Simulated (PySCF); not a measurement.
**r2SCAN/pc-1 run of CH8N2Si (SMILES C[SiH](N)N)**

What is the vertical ionisation energy of CH8N2Si at r2SCAN/pc-1? The job is set up through a Python script.

The calculation is run with PySCF 2.14.0.

## Step 1: The structure to begin with

CH8N2Si has 12 atoms, charge 0, and is taken as a singlet. SMILES: `C[SiH](N)N`. The shape is that of a PBE0-D4/def2-TZVP optimisation. This is one conformer, not always the lowest.

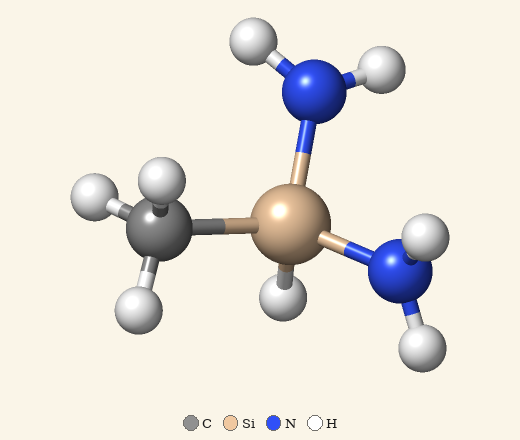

Viewed from a chosen angle; carbon grey, silicon light orange, nitrogen blue, hydrogen white.

## Step 2: A single-point energy at r2SCAN/pc-1

Input file start.xyz:

```xyz
12
CH8N2Si
C     -0.816400     1.260400    -0.464600
Si    -0.142300    -0.286000     0.337500
N      1.339400    -0.148600     1.187800
N      0.123800    -1.399000    -0.942100
H     -0.114400     1.661900    -1.200200
H     -0.998500     2.031900     0.287800
H     -1.765600     1.064900    -0.972800
H     -1.106700    -0.713400     1.397800
H      2.189600     0.134100     0.728900
H      1.351600     0.061000     2.171200
H     -0.478300    -1.407200    -1.748500
H      0.494800    -2.315000    -0.748900
```

Input file input.py:

```python
from pyscf import gto, dft

system = gto.M(
    atom='start.xyz',
    verbose=4,
    max_memory=1860,
    basis='pc-1',
)

mf = dft.RKS(system, xc='r2scan')
mf.grids.level = 4
mf.conv_tol = 1e-10
mf.kernel()
if not mf.converged:
    mf = mf.newton().run(mf.mo_coeff, mf.mo_occ)

energy = mf.e_tot
print(f'total energy: {energy:.8f} hartree')
```

Started as:

```sh
$ OMP_NUM_THREADS=1 python input.py
```

The log of the run:

```text
PySCF version 2.14.0

[INPUT] num. atoms = 12
[INPUT] num. electrons = 42
[INPUT] charge = 0
[INPUT] spin (= nelec alpha-beta = 2S) = 0
[INPUT] symmetry False subgroup None
[INPUT] Mole.unit = angstrom
[INPUT] Symbol           X                Y                Z      unit          X                Y                Z       unit  Magmom
[INPUT]  1 C     -0.816400000000   1.260400000000  -0.464600000000 AA   -1.542772408095   2.381810807402  -0.877966757473 Bohr   0.0
[INPUT]  2 Si    -0.142300000000  -0.286000000000   0.337500000000 AA   -0.268908027526  -0.540461671626   0.637782567041 Bohr   0.0
[INPUT]  3 N      1.339400000000  -0.148600000000   1.187800000000 AA    2.531099171242  -0.280813302110   2.244616690758 Bohr   0.0
[INPUT]  4 N      0.123800000000  -1.399000000000  -0.942100000000 AA    0.233948094221  -2.643726848267  -1.780310981953 Bohr   0.0
[INPUT]  5 H     -0.114400000000   1.661900000000  -1.200200000000 AA   -0.216184668650   3.140535846415  -2.268049294703 Bohr   0.0
[INPUT]  6 H     -0.998500000000   2.031900000000   0.287800000000 AA   -1.886891535378   3.839734512504   0.543863178650 Bohr   0.0
[INPUT]  7 H     -1.765600000000   1.064900000000  -0.972800000000 AA   -3.336500445532   2.012369350049  -1.838325573977 Bohr   0.0
[INPUT]  8 H     -1.106700000000  -0.713400000000   1.397800000000 AA   -2.091359902056  -1.348130617265   2.641459176917 Bohr   0.0
[INPUT]  9 H      2.189600000000   0.134100000000   0.728900000000 AA    4.137744322348   0.253412273304   1.377421372195 Bohr   0.0
[INPUT] 10 H      1.351600000000   0.061000000000   2.171200000000 AA    2.554153829962   0.115273293598   4.102973361656 Bohr   0.0
[INPUT] 11 H     -0.478300000000  -1.407200000000  -1.748500000000 AA   -0.903856005379  -2.659222602488  -3.304186128802 Bohr   0.0
[INPUT] 12 H      0.494800000000  -2.315000000000  -0.748900000000 AA    0.935036486435  -4.374715978368  -1.415215894687 Bohr   0.0

nuclear repulsion = 182.049229473
number of shells = 28
number of NR pGTOs = 168
number of NR cGTOs = 100
basis = pc-1
ecp = {}

******** <class 'pyscf.dft.rks.RKS'> ********
method = RKS
initial guess = minao
damping factor = 0
level_shift factor = 0
DIIS = <class 'pyscf.scf.diis.CDIIS'>
diis_start_cycle = 1
diis_space = 8
diis_damp = 0
SCF conv_tol = 1e-10
SCF conv_tol_grad = None
SCF max_cycles = 50
direct_scf = True
direct_scf_tol = 1e-13
XC library pyscf.dft.libxc version 7.0.0
    S. Lehtola, C. Steigemann, M. J.T. Oliveira, and M. A.L. Marques.,  SoftwareX 7, 1–5 (2018)
XC functionals = r2scan
    J. W. Furness, A. D. Kaplan, J. Ning, J. P. Perdew, and J. Sun.,  J. Phys. Chem. Lett. 11, 8208-8215 (2020)
    J. W. Furness, A. D. Kaplan, J. Ning, J. P. Perdew, and J. Sun.,  J. Phys. Chem. Lett. 11, 9248-9248 (2020)
    J. W. Furness, A. D. Kaplan, J. Ning, J. P. Perdew, and J. Sun.,  J. Phys. Chem. Lett. 11, 8208-8215 (2020)
    J. W. Furness, A. D. Kaplan, J. Ning, J. P. Perdew, and J. Sun.,  J. Phys. Chem. Lett. 11, 9248-9248 (2020)
radial grids:
    Treutler-Ahlrichs [JCP 102, 346 (1995); DOI:10.1063/1.469408] (M4) radial grids

becke partition: Becke, JCP 88, 2547 (1988); DOI:10.1063/1.454033
pruning grids: <function nwchem_prune>
grids dens level: 4
symmetrized grids: False
atomic radii adjust function: <function treutler_atomic_radii_adjust>
small_rho_cutoff = 0
Set gradient conv threshold to 1e-05
Initial guess from minao.
tot grids = 238944
init E= -441.881001194614
  HOMO = -0.31626217634455  LUMO = -0.00356600837305887  gap/eV = 8.50890
cycle= 1 E= -441.735167890821  delta_E= 0.146  |g|= 0.668  |ddm|= 3.01
  HOMO = -0.115902541646395  LUMO = 0.0864645265794826  gap/eV = 5.50669
cycle= 2 E= -441.615045889068  delta_E= 0.12  |g|= 0.973  |ddm|= 1.46
  HOMO = -0.217666501083403  LUMO = 0.0472057552285272  gap/eV = 7.20754
cycle= 3 E= -441.83516543556  delta_E= -0.22  |g|= 0.0753  |ddm|= 0.977
  HOMO = -0.214935010063427  LUMO = 0.0491305321336966  gap/eV = 7.18559
cycle= 4 E= -441.836481468361  delta_E= -0.00132  |g|= 0.0301  |ddm|= 0.111
  HOMO = -0.215057747080673  LUMO = 0.0495389999920182  gap/eV = 7.20004
cycle= 5 E= -441.836710851023  delta_E= -0.000229  |g|= 0.00449  |ddm|= 0.0324
  HOMO = -0.215073417335023  LUMO = 0.0493184183450079  gap/eV = 7.19447
cycle= 6 E= -441.836717460131  delta_E= -6.61e-06  |g|= 0.000805  |ddm|= 0.00697
  HOMO = -0.215152241543228  LUMO = 0.0492672751928258  gap/eV = 7.19522
cycle= 7 E= -441.836717612172  delta_E= -1.52e-07  |g|= 0.000279  |ddm|= 0.00107
  HOMO = -0.215165693091895  LUMO = 0.0492617602091223  gap/eV = 7.19544
cycle= 8 E= -441.836717624701  delta_E= -1.25e-08  |g|= 0.000166  |ddm|= 0.000411
  HOMO = -0.21516598129618  LUMO = 0.0492592862882599  gap/eV = 7.19538
cycle= 9 E= -441.836717630826  delta_E= -6.12e-09  |g|= 1.8e-05  |ddm|= 0.000151
  HOMO = -0.215167691024212  LUMO = 0.0492585421570726  gap/eV = 7.19540
cycle= 10 E= -441.836717630912  delta_E= -8.59e-11  |g|= 4.69e-06  |ddm|= 2.3e-05
  HOMO = -0.215166902442564  LUMO = 0.0492588575514867  gap/eV = 7.19539
Extra cycle  E= -441.836717630912  delta_E= -2.27e-13  |g|= 4.8e-06  |ddm|= 1.04e-05
converged SCF energy = -441.836717630912
total energy: -441.83671763 hartree
```

Wall time 56 s (1 thread of Arm Neoverse V1, shared host); peak memory 0.56 GiB.

## Step 3: The doublet cation

Input file run.py:

```python
from pyscf import gto, dft

mol = gto.Mole()
mol.atom = '''
C     -1.542772     2.381811    -0.877967
Si    -0.268908    -0.540462     0.637783
N      2.531099    -0.280813     2.244617
N      0.233948    -2.643727    -1.780311
H     -0.216185     3.140536    -2.268049
H     -1.886892     3.839735     0.543863
H     -3.336500     2.012369    -1.838326
H     -2.091360    -1.348131     2.641459
H      4.137744     0.253412     1.377421
H      2.554154     0.115273     4.102973
H     -0.903856    -2.659223    -3.304186
H      0.935036    -4.374716    -1.415216
'''
mol.unit = 'bohr'
mol.verbose = 3
mol.charge = 1
mol.spin = 1
mol.max_memory = 1860
mol.basis = 'pc-1'
mol.build()

calc0 = dft.UKS(mol)
calc0.xc = 'r2scan'
calc0.grids.level = 4
calc0.conv_tol = 1e-10
calc0.kernel()
if not calc0.converged:
    calc0 = calc0.newton().run(calc0.mo_coeff, calc0.mo_occ)

e_tot = calc0.e_tot
print('E(%s) = %.9f' % ('R2SCAN', e_tot))
```

Started as:

```sh
$ OMP_NUM_THREADS=1 python run.py
```

The log of the run:

```text
WARN: HOMO -0.316262188280782 >= LUMO -0.316262188280783

converged SCF energy = -441.512838123738  <S^2> = 0.75623926  2S+1 = 2.0062296
E(R2SCAN) = -441.512838124
```

Wall time 2.4 min (1 thread of Arm Neoverse V1, shared host); peak memory 0.59 GiB.

## Step 4: Outcome

At r2SCAN/pc-1:

| quantity | value |
| --- | --- |
| singlet CH8N2Si: total energy | -441.83672 Eh |
| singlet CH8N2Si: dipole moment | 0.53 D |
| singlet CH8N2Si: HOMO energy | -5.85 eV |
| singlet CH8N2Si: LUMO energy | 1.34 eV |
| singlet CH8N2Si: HOMO–LUMO gap | 7.20 eV |
| doublet cation: total energy | -441.51284 Eh |
| doublet cation: HOMO energy (highest over α and β) | -12.11 eV |
| doublet cation: LUMO energy (lowest over α and β) | -11.74 eV |
| doublet cation: ⟨S²⟩ | 0.756 |
| vertical ionisation energy (to the doublet cation) | 8.813 eV |

**Reading.** Removing an electron at fixed nuclei costs 8.81 eV (850 kJ/mol). The negative HOMO energy of the first species, 5.85 eV, lies 2.96 eV below that difference.
